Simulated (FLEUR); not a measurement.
**A series of single points on Sb**

System: Sb (Pm-3m, 1 atom in the cell).
Method: Kohn-Sham DFT of a periodic cell, PBE, all-electron, no spin polarisation (FLEUR MaX-R8.1 (later development tree)).

The 7 runs differ only in the geometry, by an even scaling of the cell at fixed fractional positions. The structure derives from an entry of the Crystallography Open Database.

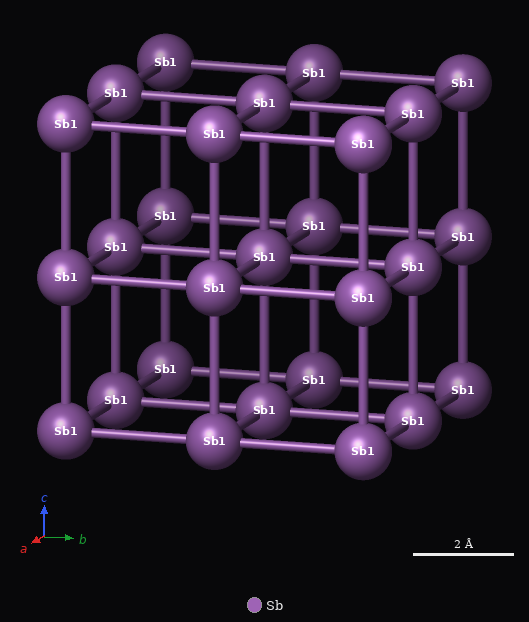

Figure 1. The structure of run 4 (ball-and-stick view of the cell of the calculation, repeated 2 × 2 × 2, seen slightly off an axis; atoms are numbered from 1 in the order of the input).

**Input of run 4**
```
<?xml version="1.0" encoding="UTF-8" standalone="no"?>
<fleurInput fleurInputVersion="0.39">
   <comment>
      Sb                                                                                                  
   </comment>
   <calculationSetup>
      <cutoffs Kmax="3.8" Gmax="11.8" GmaxXC="11.8" numbands="0"/>
      <scfLoop itmax="60" minDistance="0.00001" maxIterBroyd="15" imix="Anderson" alpha="0.05" precondParam="0.0" spinf="2.0" sdNocoIR="T"/>
      <coreElectrons ctail="T" frcor="F" kcrel="0" coretail_lmax="0"/>
      <xcFunctional name="pbe" relativisticCorrections="F"/>
      <magnetism jspins="1"/>
      <soc l_soc="F" theta="0.0" phi="0.0" spav="F"/>
      <expertModes spex="0" secvar="F"/>
      <geometryOptimization l_f="T" forcealpha="1.0" forcemix="BFGS" epsdisp="0.0005" epsforce="0.0002"/>
      <ldaU l_linMix="F" mixParam="0.05" spinf="1.0"/>
   </calculationSetup>
   <cell>
      <bzIntegration valenceElectrons="21.0" mode="hist" fermiSmearingEnergy="0.00183747">
         <kPointListSelection listName="default-1"/>
         <!-- k-points included here -->
         <xi:include xmlns:xi="http://www.w3.org/2001/XInclude" href="kpts.xml"> </xi:include>
      </bzIntegration>
      <!-- symmetry operations included here -->
      <xi:include xmlns:xi="http://www.w3.org/2001/XInclude" href="sym.xml"> </xi:include>
      <bulkLattice scale="1.0">
         <bravaisMatrix>
            <row-1>    5.9715345537360003     0.0000000000000000     0.0000000000000000</row-1>
            <row-2>    0.0000000000000000     5.9715345537360003     0.0000000000000000</row-2>
            <row-3>    0.0000000000000000     0.0000000000000000     5.9715345537360003</row-3>
         </bravaisMatrix>
      </bulkLattice>
   </cell>
   <atomSpecies>
      <species name="Antimony (Sb)" element="Sb" atomicNumber="51">
         <mtSphere radius="2.66" gridPoints="879" logIncrement="0.015"/>
         <atomicCutoffs lmax="11" lnonsphr="8"/>
         <electronConfig flipSpins="F">
            <coreConfig>(1s1/2) (2s1/2) (2p1/2) (2p3/2) (3s1/2) (3p1/2) (3p3/2) (4s1/2) (3d3/2) (3d5/2)</coreConfig>
            <valenceConfig>(4p1/2) (4p3/2) (5s1/2) (4d3/2) (4d5/2) (5p1/2) (5p3/2)</valenceConfig>
            <stateOccupation state="(5p1/2)" spinUp="0.500000" spinDown="0.500000"/>
            <stateOccupation state="(5p3/2)" spinUp="1.000000" spinDown="1.000000"/>
         </electronConfig>
         <energyParameters s="5" p="5" d="5" f="4"/>
         <lo type="SCLO" l="1" n="4" eDeriv="0"/>
         <lo type="SCLO" l="1" n="4" eDeriv="1"/>
         <lo type="SCLO" l="2" n="4" eDeriv="0"/>
         <lo type="SCLO" l="2" n="4" eDeriv="1"/>
         <lo type="SCLO" l="0" n="5" eDeriv="2"/>
         <lo type="SCLO" l="3" n="4" eDeriv="2"/>
      </species>
   </atomSpecies>
   <atomGroups>
      <atomGroup species="Antimony (Sb)">
         <relPos label="                   1">.0000000000 .0000000000 .0000000000</relPos>
         <force calculate="T" relaxXYZ="TTT"/>
      </atomGroup>
   </atomGroups>
   <output dos="F" band="F" slice="F">
      <checks vchk="F" cdinf="F"/>
      <bandDOS minEnergy="-.5*Htr" maxEnergy="0.5*Htr" sigma="0.015" storeEVData="T"/>
      <vacuumDOS vacdos="F" integ="F" star="F" nstars="0" locx1="0.0" locy1="0.0" locx2="0.0" locy2="0.0" nstm="0" tworkf="0.0"/>
      <unfoldingBand unfoldBand="F" supercellX="1" supercellY="1" supercellZ="1"/>
      <plotting iplot="0" polar="F">
         <plot TwoD="T" vec1="  1.0  0.0  0.0" vec2="  0.0  1.0  0.0" vec3="  0.0  0.0  1.0" zero="  0.0  0.0  0.0" file="plot"/>
      </plotting>
      <chargeDensitySlicing numkpt="0" minEigenval="0.0" maxEigenval="0.0" nnne="0" pallst="F"/>
      <specialOutput eonly="F"/>
      <moessbauerParams electricFieldGradient="T" isomerShift="T" coreHyperfine="T" valenceHyperfine="T"/>
      <magneticCircularDichroism mcd="F" energyLo="-10.0" energyUp="0.0"/>
   </output>
  <!-- We include the file relax.xml here to enable relaxations (see documentation) -->
  <xi:include xmlns:xi="http://www.w3.org/2001/XInclude" href="relax.xml"> <xi:fallback/> </xi:include>
</fleurInput>
```

Command:
```bash
inpgen -f crystal.txt -profile fastHighL; fleur_MPI
```

Lattice vectors (Å) and fractional positions of run 4:
```
   3.160000    0.000000    0.000000
   0.000000    3.160000    0.000000
   0.000000    0.000000    3.160000
Sb  0.000000  0.000000  0.000000
```

Run 2 has the same physical settings and fractional positions; its lattice vectors (Å) are:
```
   3.117292    0.000000    0.000000
   0.000000    3.117292    0.000000
   0.000000    0.000000    3.117292
```

**Results, with one run withheld**

```tsv
run	volume per atom (Å³)	free energy per atom, from the lowest run given (meV)
1	29.661	0.00
2	30.292	?
3	30.923	1.06
4	31.554	8.00
5	32.186	18.58
6	32.817	32.36
7	33.448	49.02
```

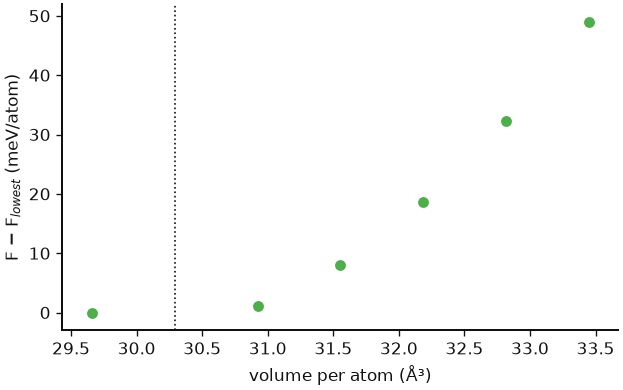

Figure 2. Free energy per atom of the runs given; the dotted line marks run 2.

Fit the runs given and predict run 2.

A cubic polynomial in V^(−2/3) (the Birch–Murnaghan form), fitted to the 6 runs given, misses them by at most 0.01 meV per atom. With x = V^(−2/3) − 0.09979 Å⁻², it reads F = 10.48 − 7385.2 x + 1.0959e+06 x² + 3.9324e+06 x³ (meV per atom). At run 2 it gives −1.77 meV per atom, and the run itself gives −1.82. The fit has its minimum at 30.207 Å³ per atom, where V d²F/dV² gives 56.9 GPa: the bulk modulus at this level, since symmetry fixes the shape and the positions.

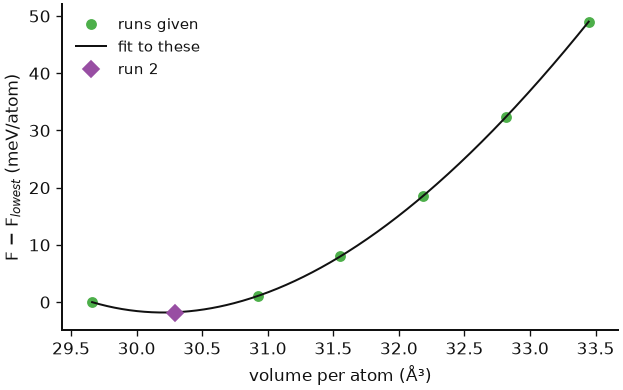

Figure 3. The fit and the withheld run.

**Output (run 2)**
```
Welcome to FLEUR        (www.flapw.de)
      MaX-Release 8.1          (www.max-centre.eu)

 ========== k-point set info ==========
 Selected k-point list: default-1
 k-point list type: mesh
 8 x 8 x 8
 Number of k points: 35

 ------------Calculation Setup---------------------------
 Number of MPI-tasks      :            1
 Number of PE/node        :            1
 Number of OMP-threads    :            1
 Most efficient MPI parallelization for:
           1           5           7          35
 Additional eigenvalue parallelization possible
 Number of basis functions:          239
 Approximate size of matrices (H+S) per k-point:         0.001 GB
 --------------------------------------------------------

 Iteration:     1   Distance:       4.59037442 me/bohr^3

 Iteration:     2   Distance:       4.30667343 me/bohr^3

 Iteration:     3   Distance:       1.24138322 me/bohr^3

 Iteration:     4   Distance:       0.12528921 me/bohr^3

 Iteration:     5   Distance:       0.10478426 me/bohr^3

 Iteration:     6   Distance:       0.00778626 me/bohr^3

 Iteration:     7   Distance:       0.00417342 me/bohr^3

 Iteration:     8   Distance:       0.00047472 me/bohr^3

 Iteration:     9   Distance:       0.00006550 me/bohr^3

 Iteration:    10   Distance:       0.00005462 me/bohr^3

 Iteration:    11   Distance:       0.00000524 me/bohr^3

 ********************************************************************
 Run finished successfully
 Stop message:
   all done
 ********************************************************************
```

Wall-clock times: PBE equation of state (6 runs), 10 to 11 s each; PBE single point, 18 s. They ran on one thread of Arm Neoverse V1. This isn't a like-for-like benchmark. The hosts were shared with other jobs, which can slow a run.
